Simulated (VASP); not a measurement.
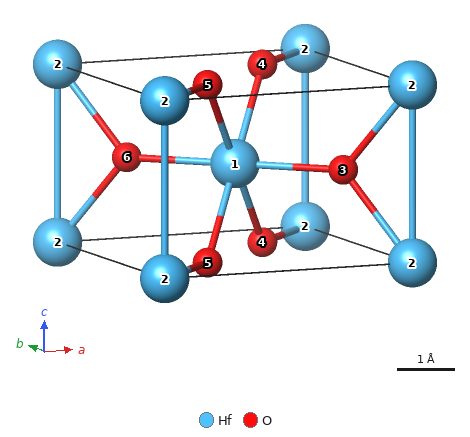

Figure 1. The structure as given in the input (ball-and-stick view of the cell of the calculation, seen slightly off an axis; atoms are numbered from 1 in the order of the input). Near neighbours in the crystal (not all of them lie inside the picture): Hf has 2 Hf at 3.21 Å and 6 O at 2.08 Å; O has 3 Hf at 2.08 Å.

**Run report: HfO2, dielectric calculation**

HfO2 (P4₂/mnm, 6 atoms in the cell), computed with Kohn-Sham DFT of a periodic cell, PBE, VASP PAW PBE potentials, recommended, no spin polarisation (VASP 6.6.1).

The structure derives from a Materials Project entry. It belongs to a series of runs on one base structure; here: grid = ENCUT=280 k=3x3x4 EDIFF=1e-08 PREC=Accurate LREAL=False SIGMA=0.01.

**INCAR**
```
PREC     = Accurate       # precision mode
ENCUT    = 280            # plane-wave cutoff, eV
EDIFF    = 1E-8           # SCF threshold, eV
ISMEAR   = 0              # smearing method
SIGMA    = 0.01           # smearing width, eV
LREAL    = F              # projectors in reciprocal space
LASPH    = T              # aspherical terms in the spheres
NELM     = 100            # most SCF steps
ALGO     = Normal         # electronic algorithm
ISIF     = 2              # what is computed and relaxed
LWAVE    = F              # write WAVECAR
LCHARG   = F              # write CHGCAR
GGA      = PE             # functional
LEPSILON = T              # dielectric tensor by DFPT
```

**KPOINTS**
```
regular mesh
0
Gamma
  3 3 4
```

**POSCAR**
```
HfO2
1.0
    4.8135329900      0.0000000000      0.0000000000
    0.0000000000      4.8135329900      0.0000000000
    0.0000000000      0.0000000000      3.2054154100
Hf O
2 4
Direct
    0.5000000000      0.5000000000      0.5000000000
    0.0000000000      0.0000000000      0.0000000000
    0.8050448800      0.1949551200      0.5000000000
    0.6949551200      0.6949551200      0.0000000000
    0.3050448800      0.3050448800      0.0000000000
    0.1949551200      0.8050448800      0.5000000000
```

Launch command:
```bash
cat potpaw_PBE.64/Hf_pv/POTCAR potpaw_PBE.64/O/POTCAR > POTCAR
mpirun -np 1 vasp_std > vasp.out
```

**OSZICAR**
```
N       E                     dE             d eps       ncg     rms          rms(c)
DAV:   1     0.184407474343E+03    0.18441E+03   -0.18604E+04   500   0.104E+03
DAV:   2    -0.612547284033E+02   -0.24566E+03   -0.24045E+03   610   0.306E+02
DAV:   3    -0.701019902536E+02   -0.88473E+01   -0.88298E+01   516   0.609E+01
DAV:   4    -0.702025112367E+02   -0.10052E+00   -0.10045E+00   630   0.677E+00
DAV:   5    -0.702037736177E+02   -0.12624E-02   -0.12619E-02   590   0.663E-01    0.847E+01
DAV:   6    -0.618512685790E+02    0.83525E+01   -0.39594E+01   506   0.350E+01    0.689E+01
DAV:   7    -0.615830981346E+02    0.26817E+00   -0.24308E+00   622   0.106E+01    0.294E+01
DAV:   8    -0.615860890949E+02   -0.29910E-02   -0.11453E-01   540   0.254E+00    0.278E+00
DAV:   9    -0.615743562350E+02    0.11733E-01   -0.32315E-02   548   0.128E+00    0.167E+00
DAV:  10    -0.615743560575E+02    0.17749E-06   -0.56711E-03   606   0.491E-01    0.336E-01
[... 115 further cycles ...]
RMM:   5    -0.884369348768E+00   -0.56590E-02   -0.67308E-04   719   0.155E-01    0.152E-01
RMM:   6    -0.890573102736E+00   -0.62038E-02   -0.11570E-04   728   0.847E-02    0.251E-02
RMM:   7    -0.890575803278E+00   -0.27005E-05   -0.94551E-06   751   0.140E-02    0.112E-02
RMM:   8    -0.890838008466E+00   -0.26221E-03   -0.53012E-06   765   0.836E-03    0.317E-03
RMM:   9    -0.890844560210E+00   -0.65517E-05   -0.42207E-06   755   0.361E-03    0.141E-03
RMM:  10    -0.890853139376E+00   -0.85792E-05   -0.46957E-06   807   0.257E-03    0.109E-04
RMM:  11    -0.890852899396E+00    0.23998E-06   -0.69926E-06   771   0.233E-03    0.177E-04
RMM:  12    -0.890853001052E+00   -0.10166E-06   -0.54831E-06   701   0.227E-03    0.145E-04
RMM:  13    -0.890852914039E+00    0.87013E-07   -0.47566E-06   703   0.225E-03    0.624E-05
RMM:  14    -0.890853000278E+00   -0.86239E-07   -0.53541E-06   690   0.225E-03    0.471E-06
```

**Parts of OUTCAR**
```
PREC = Accurate
   ENCUT = 280
   EDIFF = 1E-8
   ISMEAR = 0
   LREAL = F
   LASPH = T
   NELM = 100
   ISIF = 2
   GGA = PE
   LEPSILON = T

 Found      9 irreducible k-points:

 Following reciprocal coordinates:
            Coordinates               Weight
  0.000000  0.000000  0.000000      1.000000
  0.333333  0.000000  0.000000      4.000000
  0.333333  0.333333  0.000000      4.000000
  0.000000  0.000000  0.250000      2.000000
  0.333333  0.000000  0.250000      8.000000
  0.333333  0.333333  0.250000      8.000000
   k-points           NKPTS =      9   k-points in BZ     NKDIM =      9   number of bands    NBANDS=     26
   number of dos      NEDOS =    301   number of ions     NIONS =      6
   total plane-waves  NPLWV =  14112
   dimension x,y,z NGX =    28 NGY =   28 NGZ =   18
   dimension x,y,z NGXF=    56 NGYF=   56 NGZF=   36
   ions per type =               2   4
   NGX,Y,Z   is equivalent  to a cutoff of   9.67,  9.67,  9.34 a.u.
   NGXF,Y,Z  is equivalent  to a cutoff of  19.34, 19.34, 18.67 a.u.
 SYSTEM =  unknown system
   PREC   = accura    normal or accurate (medium, high low for compatibility)
   ISTART =      0    job   : 0-new  1-cont  2-samecut
   ICHARG =      2    charge: 1-file 2-atom 10-const
   ISPIN  =      1    spin polarized calculation?
   LNONCOLLINEAR =      F non collinear calculations
   LSORBIT =      F    spin-orbit coupling
   LASPH  =      T    aspherical Exc in radial PAW
   ENCUT  =  280.0 eV  20.58 Ry    4.54 a.u.   6.57  6.57  4.37*2*pi/ulx,y,z
   NELM   =    100;   NELMIN=  2; NELMDL= -5     # of ELM steps
   EDIFF  = 0.1E-07   stopping-criterion for ELM
   LREAL  =      F    real-space projection
   EDIFFG = 0.1E-06   stopping-criterion for IOM
   NSW    =      0    number of steps for IOM
   IBRION =     -1    ionic relax: 0-MD 1-quasi-New 2-CG
   NFREE  =      0    steps in history (QN), initial steepest desc. (CG)
   ISIF   =      2    stress and relaxation
   ISYM   =      2    0-nonsym 1-usesym 2-fastsym
   POTIM  = 0.5000    time-step for ionic-motion
   TEBEG  =    0.0;   TEEND  =   0.0 temperature during run
   PSTRESS=    0.0 pullay stress
   NELECT =      44.0000    total number of electrons
   NUPDOWN=      -1.0000    fix difference up-down
   EMIN   =  10.00;   EMAX   =-10.00  energy-range for DOS
   EFERMI =   0.00;   METHOD = LEGACY
   ISMEAR =     0;   SIGMA  =   0.01  broadening in eV -4-tet -1-fermi 0-gaus
   EFERMI_NEDOS =   21; number of points for ismear=-14 and -15
   IALGO  =     38    algorithm
   IMIX   =      4    mixing-type and parameters
     AMIX     =   0.40;   BMIX     =  1.00
     AMIX_MAG =   1.60;   BMIX_MAG =  1.00
  volume/ion in A,a.u.               =      12.38        83.53
  Fermi-wavevector in a.u.,A,eV,Ry     =   1.374954  2.598287 25.721811  1.890500
  Thomas-Fermi vector in A             =   2.500334
   LORBIT       =      0    0 simple, 1 ext, 2 COOP (PROOUT), +10 PAW based schemes
   GGA     = PE    functional components
   LHFCALC =     F    Hartree Fock is set to
   AEXX    =    0.0000 exact exchange contribution
   IVDW    =     0    specifies the selected vdW correction
   LEPSILON=     T    determine dielectric tensor
   LRPA    =     F    only Hartree local field effects (RPA)
 non-spin polarized calculation
 Gauss-broadening in eV      SIGMA  =   0.01
  energy-cutoff  :      280.00
  volume of cell :       74.27
 maximum number of plane-waves:       801
 NGX is ok and might be reduce to    28
   NGX = 13   NGY = 13   NGZ =  9

--------------------------------------- Ionic step        1  -------------------------------------------

 number of electron      44.0000058 magnetization

 E-fermi :   2.4763     XC(G=0): -10.9683     alpha+bet :-11.2187

 val. band max:        2.4230655292   @ k =   0.0000   0.0000   0.0000
 cond. band min:       6.4059976790   @ k =   0.0000   0.0000   0.0000
 fundamental gap:      3.9829321498
 Fermi energy:         2.4762805921

 k-point     1 :       0.0000    0.0000    0.0000
  band No.  band energies     occupation
      1     -27.0439      2.00000
      2     -27.0439      2.00000
      3     -26.7396      2.00000
      4     -26.7396      2.00000
      5     -26.6184      2.00000
      6     -26.5559      2.00000
      7     -15.5257      2.00000
      8     -14.7608      2.00000
      9     -13.5358      2.00000
     10     -13.5358      2.00000
     11      -3.1968      2.00000
     12      -2.6789      2.00000
     13      -2.0078      2.00000
     14      -1.2233      2.00000
     15      -1.2233      2.00000
     16       0.4376      2.00000
     17       0.4376      2.00000
     18       0.6989      2.00000
     19       1.5810      2.00000
     20       1.8411      2.00000
     21       1.8411      2.00000
     22       2.4231      2.00000
     23       6.4060      0.00000
     24       6.5717      0.00000
     25       7.6628      0.00000
     26       8.0226      0.00000

 k-point     2 :       0.3333    0.0000    0.0000
  band No.  band energies     occupation
      1     -26.9855      2.00000
      2     -26.9809      2.00000
      3     -26.8114      2.00000
      4     -26.8072      2.00000
      5     -26.6030      2.00000
      6     -26.5717      2.00000
      7     -15.1273      2.00000
      8     -14.6213      2.00000
      9     -13.9305      2.00000
     10     -13.8139      2.00000
     11      -2.4201      2.00000
     12      -2.1001      2.00000
     13      -1.3531      2.00000
     14      -1.2126      2.00000
     15      -1.1430      2.00000
     16      -0.2468      2.00000
     17       0.0107      2.00000
     18       0.4573      2.00000
     19       0.7050      2.00000
     20       1.1327      2.00000
     21       1.5558      2.00000
     22       2.0453      2.00000
     23       6.9326      0.00000
     24       6.9504      0.00000
     25       8.3029      0.00000
     26       8.4752      0.00000

 k-point     3 :       0.3333    0.3333    0.0000
  band No.  band energies     occupation
      1     -27.0596      2.00000
      2     -26.9956      2.00000
      3     -26.7999      2.00000
      4     -26.7303      2.00000
      5     -26.5948      2.00000
      6     -26.5793      2.00000
      7     -15.1345      2.00000
      8     -14.8057      2.00000
      9     -13.9003      2.00000
     10     -13.5926      2.00000
     11      -2.9625      2.00000
     12      -2.2653      2.00000
     13      -1.2820      2.00000
     14      -1.1920      2.00000
     15      -0.8442      2.00000
     16      -0.1688      2.00000
     17       0.5099      2.00000
     18       0.7253      2.00000
     19       0.9082      2.00000
     20       1.1730      2.00000
     21       1.2054      2.00000
     22       1.7657      2.00000
     23       6.6490      0.00000
     24       7.0106      0.00000
     25       8.0685      0.00000
     26       8.5156      0.00000

 k-point     4 :       0.0000    0.0000    0.2500
  band No.  band energies     occupation
      1     -26.9472      2.00000
      2     -26.9472      2.00000
      3     -26.9354      2.00000
      4     -26.8985      2.00000
      5     -26.7377      2.00000
      6     -26.7377      2.00000
      7     -14.8620      2.00000
      8     -14.3153      2.00000
      9     -13.9436      2.00000
     10     -13.9436      2.00000
     11      -2.2840      2.00000
     12      -2.0627      2.00000
     13      -1.3905      2.00000
     14      -1.2067      2.00000
     15      -1.2067      2.00000
     16      -0.6754      2.00000
     17       0.0430      2.00000
     18       0.9980      2.00000
     19       0.9980      2.00000
     20       1.1939      2.00000
     21       1.1939      2.00000
     22       1.8457      2.00000
     23       7.3318      0.00000
     24       7.4018      0.00000
     25       7.9349      0.00000
     26       8.0816      0.00000

 k-point     5 :       0.3333    0.0000    0.2500
  band No.  band energies     occupation
      1     -26.9891      2.00000
      2     -26.9573      2.00000
      3     -26.8905      2.00000
      4     -26.8599      2.00000
      5     -26.7651      2.00000
      6     -26.7470      2.00000
      7     -14.6598      2.00000
      8     -14.3365      2.00000
      9     -14.0632      2.00000
     10     -14.0165      2.00000
     11      -1.9268      2.00000
     12      -1.5841      2.00000
     13      -1.3921      2.00000
     14      -1.1977      2.00000
     15      -0.8952      2.00000
     16      -0.8040      2.00000
     17      -0.3113      2.00000
     18       0.4431      2.00000
     19       0.5132      2.00000
     20       1.1457      2.00000
     21       1.4458      2.00000
     22       1.8158      2.00000
     23       7.2106      0.00000
     24       7.8138      0.00000
     25       7.9814      0.00000
     26       8.1611      0.00000

 k-point     6 :       0.3333    0.3333    0.2500
  band No.  band energies     occupation
      1     -26.9740      2.00000
      2     -26.9595      2.00000
      3     -26.9279      2.00000
      4     -26.8694      2.00000
      5     -26.7516      2.00000
      6     -26.7308      2.00000
      7     -14.5807      2.00000
      8     -14.4206      2.00000
      9     -14.0609      2.00000
     10     -13.9857      2.00000
     11      -2.2167      2.00000
     12      -1.8298      2.00000
     13      -1.6456      2.00000
     14      -1.3622      2.00000
     15      -0.6988      2.00000
     16      -0.1302      2.00000
     17       0.0191      2.00000
     18       0.5958      2.00000
     19       0.9184      2.00000
     20       1.0958      2.00000
     21       1.2126      2.00000
     22       1.6206      2.00000
     23       7.4033      0.00000
     24       7.6849      0.00000
     25       8.0834      0.00000
     26       8.3184      0.00000

 [... further k-points ...]

  FORCE on cell =-STRESS in cart. coord.  units (eV):
  Direction    XX          YY          ZZ          XY          YZ          ZX
  --------------------------------------------------------------------------------------
  -------------------------------------------------------------------------------------
  Total      -23.2270285    -23.2270285    -22.4849231      0.0000000      0.0000000      0.0000000
  in kB     -501.0626249   -501.0626249   -485.0536354      0.0000000      0.0000000      0.0000000
  external PRESSURE =    -495.7262951 kB  Pullay stress =       0.0000000 kB

 VOLUME and BASIS-vectors are now :
 -----------------------------------------------------------------------------
  energy-cutoff  :      280.00
  volume of cell :       74.27
      direct lattice vectors                 reciprocal lattice vectors
     4.813532990  0.000000000  0.000000000     0.207747615  0.000000000  0.000000000
     0.000000000  4.813532990  0.000000000     0.000000000  0.207747615  0.000000000
     0.000000000  0.000000000  3.205415410     0.000000000  0.000000000  0.311972045

 POSITION                                       TOTAL-FORCE (eV/Angst)
 -----------------------------------------------------------------------------------
      2.40677      2.40677      1.60271         0.000000      0.000000      0.000000
      0.00000      0.00000      0.00000         0.000000      0.000000      0.000000
      3.87511      0.93842      1.60271         0.044824     -0.044824      0.000000
      3.34519      3.34519      0.00000        -0.044824     -0.044824      0.000000
      1.46834      1.46834      0.00000         0.044824      0.044824     -0.000000
      0.93842      3.87511      1.60271        -0.044824      0.044824      0.000000
 -----------------------------------------------------------------------------------
    total drift:                               -0.000000      0.000000      0.000000

  FREE ENERGIE OF THE ION-ELECTRON SYSTEM (eV)
  ---------------------------------------------------
  free  energy   TOTEN  =       -61.5744031141 eV

  energy  without entropy=      -61.5744031141  energy(sigma->0) =      -61.57440311

 HEAD OF MICROSCOPIC STATIC DIELECTRIC TENSOR (INDEPENDENT PARTICLE, excluding Hartree and local field effects)
 ------------------------------------------------------
           4.514466    -0.000000     0.000000
           0.000000     4.514466     0.000000
           0.000000     0.000000     5.153478
 ------------------------------------------------------

 Free energy of the ion-electron system (eV)
  ---------------------------------------------------
  ---------------------------------------------------
  free energy    TOTEN  =        -0.74469345 eV

  energy without entropy =       -0.74469345

------------------------ aborting loop because EDIFF is reached ----------------------------------------

--------------------------------------- Ionic step        2  -------------------------------------------

------------------------ aborting loop because EDIFF is reached ----------------------------------------

--------------------------------------- Ionic step        3  -------------------------------------------

 Free energy of the ion-electron system (eV)
  ---------------------------------------------------
  ---------------------------------------------------
  free energy    TOTEN  =        -0.89085300 eV

  energy without entropy =       -0.89085300

------------------------ aborting loop because EDIFF is reached ----------------------------------------

 PIEZOELECTRIC TENSOR FIELD DIRECTION 3  (e Angst)
 -----------------------------------------------------------------------------
     0.00050 -0.00000  0.00000           ( -0.00001 -0.00000  0.00000)
    -0.00000  0.00050  0.00000           ( -0.00000 -0.00001  0.00000)
     0.00000  0.00000 -0.00082           (  0.00000  0.00000 -0.00004)

 PIEZOELECTRIC TENSOR FIELD DIRECTION 3  (C/m^2)
 -----------------------------------------------------------------------------
     0.00011 -0.00000  0.00000
    -0.00000  0.00011  0.00000
     0.00000  0.00000 -0.00018

 MACROSCOPIC STATIC DIELECTRIC TENSOR (including local field effects in DFT)
 ------------------------------------------------------
           4.402246     0.000000     0.000000
          -0.000000     4.402246     0.000000
           0.000000     0.000000     5.063431
 ------------------------------------------------------

 PIEZOELECTRIC TENSOR (including local field effects)  for field in x, y, z        (e  Angst)
          XX          YY          ZZ          XY          YZ          ZX
  --------------------------------------------------------------------------------
  x     0.00000     0.00000     0.00000     0.00000     0.00000     0.00000
  y     0.00000     0.00000     0.00000     0.00000     0.00000     0.00000
  z     0.00000     0.00000     0.00000     0.00000     0.00000     0.00000

 PIEZOELECTRIC TENSOR (including local field effects)  for field in x, y, z        (C/m^2)
          XX          YY          ZZ          XY          YZ          ZX
  --------------------------------------------------------------------------------
  x     0.00000     0.00000     0.00000     0.00000     0.00000     0.00000
  y     0.00000     0.00000     0.00000     0.00000     0.00000     0.00000
  z     0.00000     0.00000     0.00000     0.00000     0.00000     0.00000

 BORN EFFECTIVE CHARGES (including local field effects) (in |e|, cummulative output)
 ---------------------------------------------------------------------------------
 ion    1
    1     5.26531    -0.61969     0.00000
    2    -0.61969     5.26531     0.00000
    3     0.00000     0.00000     6.21361
 ion    2
    1     5.26531     0.61969     0.00000
    2     0.61969     5.26531     0.00000
    3     0.00000     0.00000     6.21361
 ion    3
    1    -2.63266     1.32489     0.00000
    2     1.32489    -2.63266     0.00000
    3     0.00000     0.00000    -3.10680
 ion    4
    1    -2.63266    -1.32489     0.00000
    2    -1.32489    -2.63266     0.00000
    3     0.00000     0.00000    -3.10680
 ion    5
    1    -2.63266    -1.32489     0.00000
    2    -1.32489    -2.63266     0.00000
    3     0.00000     0.00000    -3.10680
 ion    6
    1    -2.63266     1.32489     0.00000
    2     1.32489    -2.63266     0.00000
    3     0.00000     0.00000    -3.10680
```

**CONTCAR**
```
HfO2
   1.00000000000000
     4.8135329899999997    0.0000000000000000    0.0000000000000000
     0.0000000000000000    4.8135329899999997    0.0000000000000000
     0.0000000000000000    0.0000000000000000    3.2054154100000001
  Hf              O
     2     4
Direct
     0.5000000000000000    0.5000000000000000    0.5000000000000000
     0.0000000000000000    0.0000000000000000    0.0000000000000000
     0.8050448799999970    0.1949551200000030    0.5000000000000000
     0.6949551200000030    0.6949551200000030    0.0000000000000000
     0.3050448799999970    0.3050448799999970    0.0000000000000000
     0.1949551200000030    0.8050448799999970    0.5000000000000000

  0.00000000E+00  0.00000000E+00  0.00000000E+00
  0.00000000E+00  0.00000000E+00  0.00000000E+00
  0.00000000E+00  0.00000000E+00  0.00000000E+00
  0.00000000E+00  0.00000000E+00  0.00000000E+00
  0.00000000E+00  0.00000000E+00  0.00000000E+00
  0.00000000E+00  0.00000000E+00  0.00000000E+00
```

**Key numbers**

| quantity | value |
| --- | --- |
| outcome | converged |
| space group (tolerance 0.01 Å) | P4₂/mnm (136) |
| electrons treated | 44 |
| Fermi energy of the self-consistent step | 2.476 eV |
| gap on the k-point mesh | 3.98 eV |
| ε∞ (xx, yy, zz) | 4.40, 4.40, 5.06 |
| hardware | 1 thread of Intel Xeon (Granite Rapids), 64 GiB of memory available, shared host |
| wall time | 75 s |
| peak memory | 0.16 GiB |

Settings chosen away from the usual ones: grid = ENCUT=280 k=3x3x4 EDIFF=1e-08 PREC=Accurate LREAL=False SIGMA=0.01. The settings depart from the standard set-up of this series, which can bear on the numbers. Spin–orbit coupling is left out, which matters for Hf.
